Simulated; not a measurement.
# Relaxation around Ca on the Zn site in CaZnC₂O₆

Ca on the Zn site in CaZnC₂O₆, a crystal with space group R3̄: neutral, in a supercell of 80 atoms. The atoms were relaxed with PBEsol.

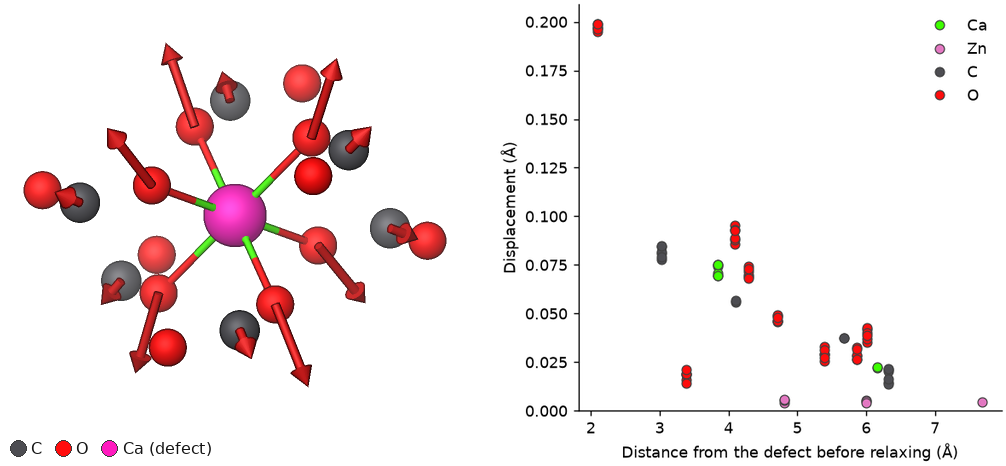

Left: the surroundings of the defect before relaxing, with arrows 8 times as long as the displacements. Right: how far each other atom moves.

The nearest neighbours of the Ca atom are six O. Their distance from it grows from 2.10 to 2.28 Å on average. The largest displacement of another atom is 0.20 Å; beyond 4.8 Å, half the shortest distance between a defect and its periodic image, no atom moves by more than 0.05 Å.

Run time: 73 s on 4 threads of AMD EPYC 7R32 (Zen 2), shared host (relaxation of atoms, PBEsol, Ca9Zn7C16O48, 80 atoms, k-mesh 1×1×1, cutoff 420 eV).
